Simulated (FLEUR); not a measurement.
**Energy of Ca along an even scaling of the cell**

System: Ca (Fm-3m, 1 atom in the cell).
Method: Kohn-Sham DFT of a periodic cell, LDA, all-electron, no spin polarisation (FLEUR MaX-R8.1 (later development tree)).

The 5 runs differ only in the geometry, by an even scaling of the cell at fixed fractional positions. The structure derives from an entry of the Crystallography Open Database.

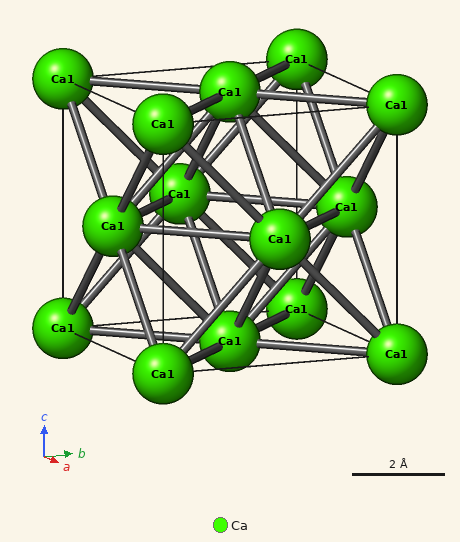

Figure 1. The structure of run 3 (ball-and-stick view of the cell 4 times as large as that of the calculation, set on its symmetry axes, seen slightly off an axis; atoms are numbered from 1 in the order of the input).

**Input of run 3**
```
<?xml version="1.0" encoding="UTF-8" standalone="no"?>
<fleurInput fleurInputVersion="0.39">
   <comment>
      Ca                                                                                                  
   </comment>
   <calculationSetup>
      <cutoffs Kmax="4.1" Gmax="12.7" GmaxXC="12.7" numbands="0"/>
      <scfLoop itmax="60" minDistance="0.00001" maxIterBroyd="15" imix="Anderson" alpha="0.05" precondParam="0.0" spinf="2.0" sdNocoIR="T"/>
      <coreElectrons ctail="T" frcor="F" kcrel="0" coretail_lmax="0"/>
      <xcFunctional name="vwn" relativisticCorrections="F"/>
      <magnetism jspins="1"/>
      <soc l_soc="F" theta="0.0" phi="0.0" spav="F"/>
      <expertModes spex="0" secvar="F"/>
      <geometryOptimization l_f="F" forcealpha="1.0" forcemix="BFGS" epsdisp="0.00001" epsforce="0.00001"/>
      <ldaU l_linMix="F" mixParam="0.05" spinf="1.0"/>
   </calculationSetup>
   <cell>
      <bzIntegration valenceElectrons="10.0" mode="hist" fermiSmearingEnergy="0.00183747">
         <kPointListSelection listName="default-1"/>
         <!-- k-points included here -->
         <xi:include xmlns:xi="http://www.w3.org/2001/XInclude" href="kpts.xml"> </xi:include>
      </bzIntegration>
      <!-- symmetry operations included here -->
      <xi:include xmlns:xi="http://www.w3.org/2001/XInclude" href="sym.xml"> </xi:include>
      <bulkLattice scale="1.0">
         <bravaisMatrix>
            <row-1>    0.0000000000000000     5.2802727373573202     5.2802727373573202</row-1>
            <row-2>    5.2802727373573202     0.0000000000000000     5.2802727373573202</row-2>
            <row-3>    5.2802727373573202     5.2802727373573202     0.0000000000000000</row-3>
         </bravaisMatrix>
      </bulkLattice>
   </cell>
   <atomSpecies>
      <species name="Calcium (Ca)" element="Ca" atomicNumber="20">
         <mtSphere radius="2.66" gridPoints="879" logIncrement="0.014"/>
         <atomicCutoffs lmax="11" lnonsphr="8"/>
         <electronConfig flipSpins="F">
            <coreConfig>(1s1/2) (2s1/2) (2p1/2) (2p3/2)</coreConfig>
            <valenceConfig>(3s1/2) (3p1/2) (3p3/2) (4s1/2)</valenceConfig>
         </electronConfig>
         <energyParameters s="4" p="3" d="3" f="4"/>
         <lo type="SCLO" l="0" n="3" eDeriv="0"/>
         <lo type="HELO" l="1" n="4" eDeriv="0"/>
         <lo type="HELO" l="1" n="4" eDeriv="1"/>
         <lo type="SCLO" l="2" n="3" eDeriv="2"/>
         <lo type="SCLO" l="3" n="4" eDeriv="2"/>
      </species>
   </atomSpecies>
   <atomGroups>
      <atomGroup species="Calcium (Ca)">
         <relPos label="                   1">.0000000000 .0000000000 .0000000000</relPos>
         <force calculate="T" relaxXYZ="TTT"/>
      </atomGroup>
   </atomGroups>
   <output dos="F" band="F" slice="F">
      <checks vchk="F" cdinf="F"/>
      <bandDOS minEnergy="-.5*Htr" maxEnergy="0.5*Htr" sigma="0.015" storeEVData="T"/>
      <vacuumDOS vacdos="F" integ="F" star="F" nstars="0" locx1="0.0" locy1="0.0" locx2="0.0" locy2="0.0" nstm="0" tworkf="0.0"/>
      <unfoldingBand unfoldBand="F" supercellX="1" supercellY="1" supercellZ="1"/>
      <plotting iplot="0" polar="F">
         <plot TwoD="T" vec1="  1.0  0.0  0.0" vec2="  0.0  1.0  0.0" vec3="  0.0  0.0  1.0" zero="  0.0  0.0  0.0" file="plot"/>
      </plotting>
      <chargeDensitySlicing numkpt="0" minEigenval="0.0" maxEigenval="0.0" nnne="0" pallst="F"/>
      <specialOutput eonly="F"/>
      <moessbauerParams electricFieldGradient="T" isomerShift="T" coreHyperfine="T" valenceHyperfine="T"/>
      <magneticCircularDichroism mcd="F" energyLo="-10.0" energyUp="0.0"/>
   </output>
  <!-- We include the file relax.xml here to enable relaxations (see documentation) -->
  <xi:include xmlns:xi="http://www.w3.org/2001/XInclude" href="relax.xml"> <xi:fallback/> </xi:include>
</fleurInput>
```

Run 2 has the same physical settings and fractional positions; its lattice vectors (Å) are:
```
   0.000000    2.756436    2.756436
   2.756436    0.000000    2.756436
   2.756436    2.756436    0.000000
```

**Results, with one run withheld**

```tsv
run	volume per atom (Å³)	free energy per atom, from the lowest run given (meV)
1	41.014	0.00
2	41.886	?
3	43.632	28.82
4	45.377	54.70
5	46.250	69.28
```

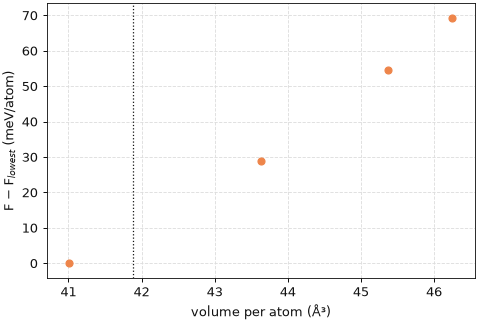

Figure 2. Free energy per atom of the runs given; the dotted line marks run 2.

Fit the runs given and predict run 2.

A quadratic polynomial in V^(−2/3) (the Birch–Murnaghan form), fitted to the 4 runs given, misses them by at most 0.02 meV per atom. With x = V^(−2/3) − 0.08025 Å⁻², it reads F = 33.713 − 11567 x + 7.234e+05 x² (meV per atom). At run 2 it gives 8.04 meV per atom, and the run itself gives 8.09. The fit has no minimum inside this range.

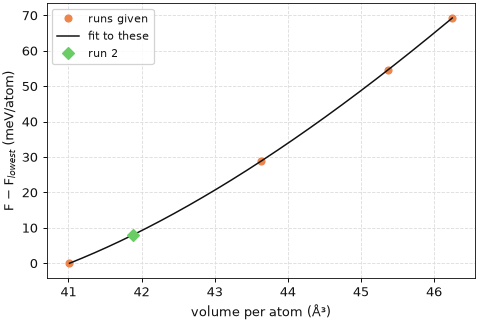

Figure 3. The fit and the withheld run.

**Output (run 2)**
```
Welcome to FLEUR        (www.flapw.de)
      MaX-Release 8.1          (www.max-centre.eu)

 ========== k-point set info ==========
 Selected k-point list: default-1
 k-point list type: mesh
 8 x 8 x 8
 Number of k points: 29

 ------------Calculation Setup---------------------------
 Number of MPI-tasks      :            1
 Number of PE/node        :            1
 Number of OMP-threads    :            1
 Most efficient MPI parallelization for:
           1          29
 Additional eigenvalue parallelization possible
 Number of basis functions:          377
 Approximate size of matrices (H+S) per k-point:         0.002 GB
 --------------------------------------------------------

 Iteration:     1   Distance:       1.99867245 me/bohr^3

 Iteration:     2   Distance:       1.88732723 me/bohr^3

 Iteration:     3   Distance:       0.69412809 me/bohr^3

 Iteration:     4   Distance:       0.15592683 me/bohr^3

 Iteration:     5   Distance:       0.12332370 me/bohr^3

 Iteration:     6   Distance:       0.00484268 me/bohr^3

 Iteration:     7   Distance:       0.00433716 me/bohr^3

 Iteration:     8   Distance:       0.00009788 me/bohr^3

 Iteration:     9   Distance:       0.00008913 me/bohr^3

 Iteration:    10   Distance:       0.00000372 me/bohr^3

 ********************************************************************
 Run finished successfully
 Stop message:
   all done
 ********************************************************************
```

Wall times: LDA equation of state (4 runs), 12 to 17 s each; LDA band structure, 16 s. They ran on one thread of Intel Xeon Platinum 8488C (Sapphire Rapids). Launch command of the longest: `inpgen -f crystal.txt -profile fastHighL; fleur_MPI`. This isn't a like-for-like benchmark. The hosts were shared, so the times are rough.
